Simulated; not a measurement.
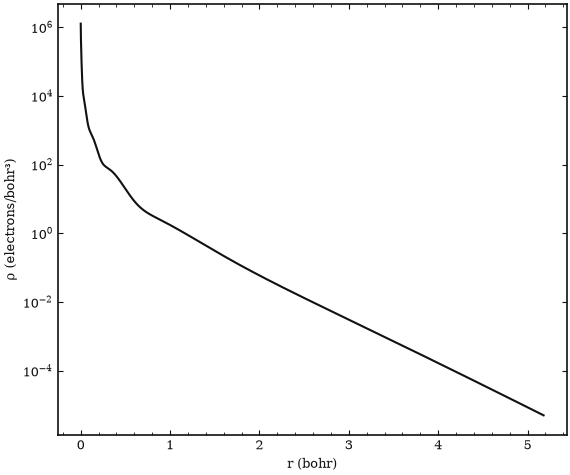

The Pb³⁺ ion in the configuration [Xe] 4f14 5d10 6s1 (high spin). Theory: scalar-relativistic Kohn-Sham, exchange-only r2SCAN, spin-polarised, spherical densities, finite nucleus (computed with the in-house radial solver).

The plot shows the electron density ρ(r) on a logarithmic scale.

> What does the plot show?

The density falls from 1.3×10⁶ electrons/bohr³ at the inner end (r = 0.00061 bohr) to 0.001 at r = 3.39 bohr, a common measure of the size of an atom or ion. The highest occupied orbital, 6s up (⟨r⟩ = 2.10 bohr, −37.1 eV), is also the most diffuse and sets the fall-off far out: over the last part drawn ln ρ falls by 3.0 per bohr, against 2√(−2ε) = 3.3 for the pure exponential. The steps in the slope mark the shells; the radial density has its minima at 0.021, 0.088 and 0.25 bohr.

Timing: the run behind this took 0.29 s on one thread (processor not recorded).
